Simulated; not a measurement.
# Charge state −1 of V_B in BP (F-43m), part 2 of 2

One charge state (−1) of a vacancy in BP (F-43m), run in a cell of 54 host atoms with 1 B taken out.

Plane-wave PAW DFT, r2SCAN; relaxation and single points of a defect supercell at fixed charge in a uniform background.

So far: The structure; Geometry, r2SCAN.

## (3) Single point

Level of this step: plane-wave PAW DFT, r2SCAN; single point of a charged defect supercell on the structure relaxed with r2SCAN; PAW set soft_1.

This run also reports how far each state near the gap is spread.

Contents of qm1.point/input.yaml:

```yaml
crystal:
  checkpoint: "../qm1.relax.run"
  host: checkpoint
total_charge: -1
basis:
  ecutwfc: 500
  xc_grid: 2
hamiltonian:
  xc: r2scan
  pseudopotentials: { kind: paw, paw: { folder: soft_1 } }
kpoints:
  mp_grid: { grid: [2, 2, 2], shift: [0.5, 0.5, 0.5] }
scf:
  occupations: { method: fixed }
  max_iter: 80
output:
  forces: true
  eigenvalues: true
  charged_corrections:
    epsilon: 9.31
    static_epsilon: 9.42
    defect_position: [0.666667, 0.333333, 0.666667]
  eigenstates: { localisation: true }
  populations: true
  band_densities: [{ bands: [v1, v1] }, { bands: [c1, c1] }]
  write_density: true
  write_potential: true
  volumetric_format: npy
checkpoint:
  read: "../qm1.relax.run"
  write: "../qm1.point.run"
  compress: false
  write_wavefunctions: false
  write_every: 100000
```

On the command line:

```console
> dft run input.yaml --threads 8 --pin off --max-ram 15073MiB --backend cpu --events-out ev --progress --plain --runs-dir out
```

Numbers of over 12 decimals in the logs are rounded to 6 here.

Log:

```text
[...]
crystal.checkpoint: the structure is that of <dir>, a `relax` run, at its step 7: its result, under r2scan at a charge of -1 e; 53 atoms read, 0 with a starting moment; crystal.structure_sha256 for this input is
[...]
Crystal: 53 atoms, lattice volume = 688.559 Å³
Basis set: ecut = 500 eV, 17477 PW (Γ), exchange–correlation on 150×150×150 points (8 copies of the dense FFT grid, shifted against one another)
Bands: 160, of which v1, the nominal top of the filled ones, is band 107 counted from 1 (106 counted from 0)
Symmetry: 1 space group operations
[...]
k-points: 4 of 8 (time reversal used)
[...]
Stability of the state it starts from, as read at its close in the unpolarized treatment: not read negative (Ritz values of 1 − χ₀K, real part plus size of imaginary part, from 1.0 to 2.3, by its mixing steps under no symmetry)
[...]
SCF iter   1: F=—  HF=-24578.909837 eV  |F-HF|=—  |Δ(HF+E_count)|=         —  Δρ=9.80e-7  dr2=6.84e-9  dr2_τ=8.86e-11  ethr=1.02e-11  ⟨swp⟩=3.0  Hψ=1502  notcnv=0
[...]
SCF iter   2: F=-24578.909837 eV  HF=-24578.909837 eV  |F-HF|=2.29e-9  |Δ(HF+E_count)|=   3.30e-9  Δρ=6.53e-7  dr2=2.96e-9  dr2_τ=3.70e-11  ethr=3.19e-12  ⟨swp⟩=9.0  Hψ=3101  notcnv=0
SCF 1 converged in 2 iterations: F = -24578.909837 eV  dr2 = 2.96e-9
[...]
SCF converged after 2 iterations
Free energy (F): -24578.909837 eV
[...]
Internal energy: -24578.909837 eV  (E = F + TS)
E sigma→0 (E₀):  -24578.909837 eV
Fermi energy:    8.673314 eV
[...]
--- Forces (eV/Å), atoms counted from 1 ---
  atom   1  B      0.00024775     0.00047575     0.00061571
  atom   2  P     -0.00137670     0.00057702    -0.00055222
  [... 8 atoms left out ...]
  atom  11  B      0.00073337     0.00012425     0.00045626
  [... 10 atoms left out ...]
  atom  22  P      0.00059374    -0.00570498     0.00085003
  [... 1 atom left out ...]
  atom  24  P      0.00187786     0.00118278     0.00389978
  [... 3 atoms left out ...]
  atom  28  P     -0.00307395     0.00023023    -0.00537289
  atom  29  B      0.00100310     0.00145511     0.00140480
  [... 5 atoms left out ...]
  atom  35  B      0.00369532    -0.00321156     0.00384146
  [... 1 atom left out ...]
  atom  37  B     -0.00025876     0.00099140    -0.00073344
  [... 2 atoms left out ...]
  atom  40  P      0.00099135     0.00070897    -0.00205605
  [... 4 atoms left out ...]
  atom  45  B     -0.00024063     0.00031346     0.00061372
  [... 4 atoms left out ...]
  atom  50  B      0.00150282    -0.00008174     0.00049256
  [... 3 atoms left out ...]
  max |Σ_I F_I| component: 2.56e-3 eV/Å
--- Charged-cell corrections in eV (Makov–Payne, q = -1.000 e, ε = 9.310 of the electrons, 9.420 with the ions) ---
[...]
E_corr1          = +0.252948  (monopole, q²α_M/2εL)
  F Makov-Payne    = n/a  (the rows are of the electrons' constant alone; dft place-levels tells what screens the charge)
[...]
--- Band table (eV) ---
[...]
[... further k-points left out ...]
--- Löwdin populations: 53 sites ---
  site symbol       q [e]
     0      B      3.5736
     1      P      4.3622
  [... 8 atoms left out ...]
    10      B      3.5731
  [... 10 atoms left out ...]
    21      P      4.7143
  [... 1 atom left out ...]
    23      P      4.6153
  [... 3 atoms left out ...]
    27      P      4.6013
    28      B      3.5677
  [... 5 atoms left out ...]
    34      B      3.5741
  [... 1 atom left out ...]
    36      B      3.5583
  [... 2 atoms left out ...]
    39      P      4.6441
  [... 4 atoms left out ...]
    44      B      3.5744
  [... 4 atoms left out ...]
    49      B      3.5594
  [... 3 atoms left out ...]
  spilling = 0.008007 (of n_electrons = 214.000000)
--- Band densities, each state counted as filled ---
  window                                       electrons  max residual (eV)  cut levels
  bands: [v1, v1]                               2.000000             3.5e-9           0
  bands: [c1, c1]                               2.000000             2.4e-5           0
```

It took 8.8 s on 8 threads of Intel Xeon Platinum 8375C at 2.90GHz (Ice Lake), shared host; peak memory 2.9 GiB; 60 s of CPU time.

States next to the filling edge at the first k-point, on the run's own zero (eigenstates.tsv). The participation number counts the atoms that a state is spread over, of 53; bands count from 0.

```
spin  band  energy (eV)  occupation  participation  largest share on  share
both   101        6.650        2.00           44.4               P22   0.04
both   102        6.672        2.00           46.3               P22   0.03
both   103        7.329        2.00           43.1               P28   0.04
both   104        7.333        2.00           43.0               P40   0.04
both   105        8.228        2.00            5.9               P22   0.39
both   106        8.673        2.00            7.6               P40   0.32
both   107        8.732        0.00            8.3               P28   0.27
both   108        9.812        0.00           51.2                P8   0.03
both   109        9.840        0.00           50.8               P12   0.03
both   110        9.860        0.00           50.0               P49   0.03
both   111       10.066        0.00           47.5               B48   0.03
```

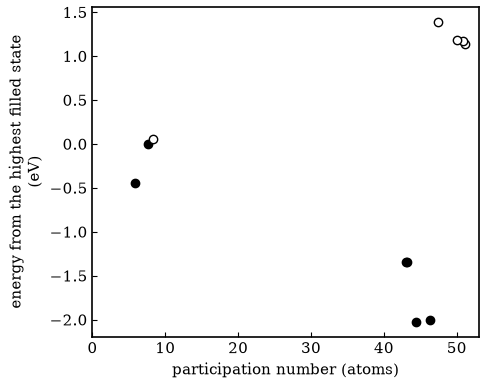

States next to the filling edge at the first k-point: energy against spread. Filled marks are occupied, open marks empty.

Löwdin populations of the atoms near the centre, and their excess over far atoms of the same element, which can also hold differences between inequivalent host sites (the log counts sites from 0):

```
atom  distance from the centre (Å)  electrons  excess
 P22                          2.05      4.714   0.335
 P40                          2.07      4.644   0.265
 P28                          2.07      4.601   0.222
 P24                          2.08      4.615   0.236
 B50                          3.26      3.559  -0.015
 B37                          3.27      3.558  -0.016
 B11                          3.28      3.573  -0.001
 B29                          3.29      3.568  -0.006
```

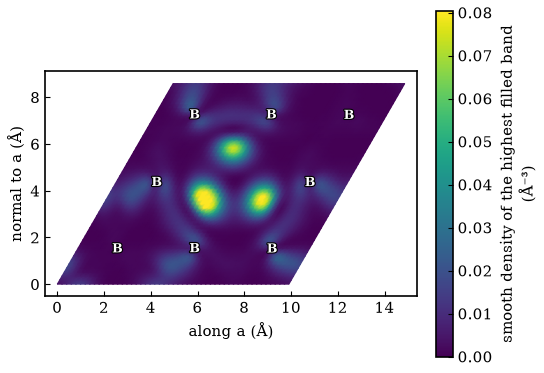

Smooth density of the highest filled band in the ac plane at fractional y = 0.333, through the centre, with atoms of B within 0.45 Å of it.

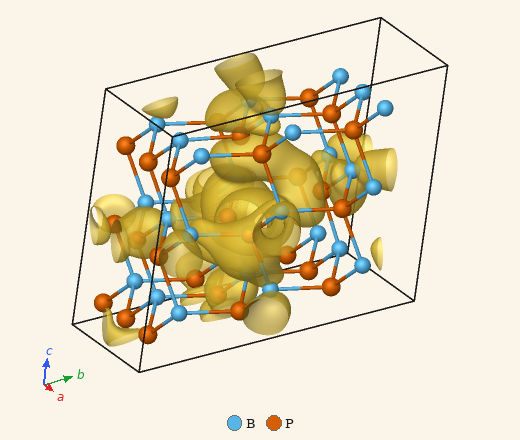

Surface of smooth density of the highest filled band = 0.0065 Å⁻³, which holds about 70 % of the integral of its size.

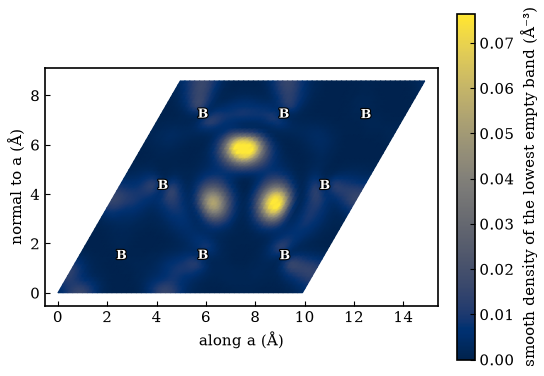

Smooth density of the lowest empty band in the ac plane at fractional y = 0.333, through the centre, with atoms of B within 0.45 Å of it.

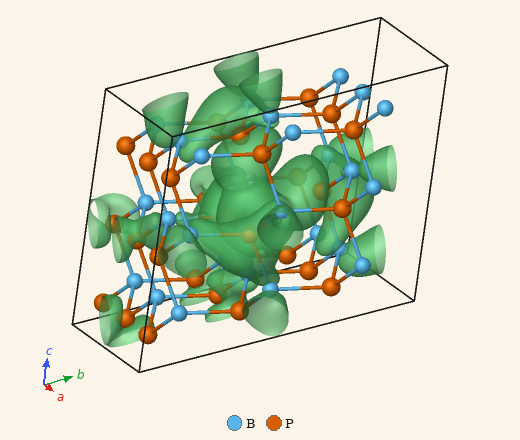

Surface of smooth density of the lowest empty band = 0.0064 Å⁻³, which holds about 70 % of the integral of its size.

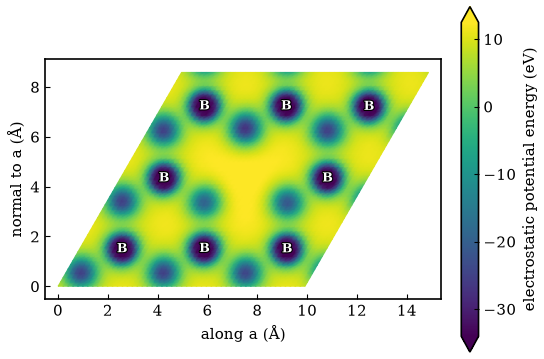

Electrostatic potential energy in the ac plane at fractional y = 0.333, through the centre, with atoms of B within 0.45 Å of it. With pseudopotentials it is smooth inside the atoms' cores, unlike the true potential.

From the caveats of place-levels on the r2SCAN run of this state at a 2×2×2 shifted mesh, each cut to its opening words:

- charge −1: its alignment with the host at atomic sites is doubtful: the mean over the far sites moves by +0.0674 eV from their farther parts to their nearer, more than [...]
- charge −1: filled levels lie above empty ones at the fixed electron count

## (4) Results

* charge: −1
* total moment: none, the run has no spin polarisation
* energy over the lowest state of this charge, uncorrected: 0.24 eV
* energy gained in the first finished relaxation of this state as set up: 1.09 eV, from the randomly displaced start
* largest displacement from the ideal sites: 0.08 Å
* atoms nearest to the centre: P 2.05, P 2.07, P 2.07, P 2.08, B 3.26, B 3.27, B 3.28, B 3.29, B 3.29, B 3.30, B 3.31, B 3.31, B 3.31, B 3.32 Å
* correction by place-levels, image charge and alignment (r2SCAN): 0.44 eV
* states at the filling edge: highest filled above lowest empty

What this shows: At charge −1 the cell relaxes by 1.09 eV from its start (a figure that depends in part on that start) in its first finished relaxation; after the last one (r2SCAN) atoms stand up to 0.08 Å from the ideal sites. place-levels (r2SCAN) holds charge −1 at 2 μB (lowest) and 0 μB (0.25 eV over the lowest), and puts (0/−1) at 0.73 eV and (−1/−2) at 1.57 eV (with band filling) (no change of the lowest state) above the valence top, with a gap of 1.53 eV. Another run of this charge, with another spin or start, lies 0.24 eV lower under r2SCAN at a 2×2×2 shifted mesh, so this is not the ground state. The energy fell by 1.092 eV from the randomly displaced start; against the sites as typed, P28 ends farthest off, by 0.08 Å, once the mean shift is taken out. Under r2SCAN at a 2×2×2 shifted mesh, the highest filled level lies above the lowest empty one, over k-points or spin channels, which fixed occupations don't describe. What this leaves open: r2SCAN makes the gap too small and tends to spread out bound carriers.

[Logs are printed without paths, hosts, clocks, repeated set-up lines and the standing remarks that a program may print on its own settings, such as how far it seeks lower states.]

[Hosts, paths, dates, database ids (printed as entryN), source tags and the programs' standing remarks are cut or masked in the printed files.]

[A defect's name tells the site on which it was built; relaxed atoms can leave that site.]

[For some hosts the program warned that the k-mesh of the response run may be too coarse for force constants and the static dielectric constant; such warnings are not shown here.]
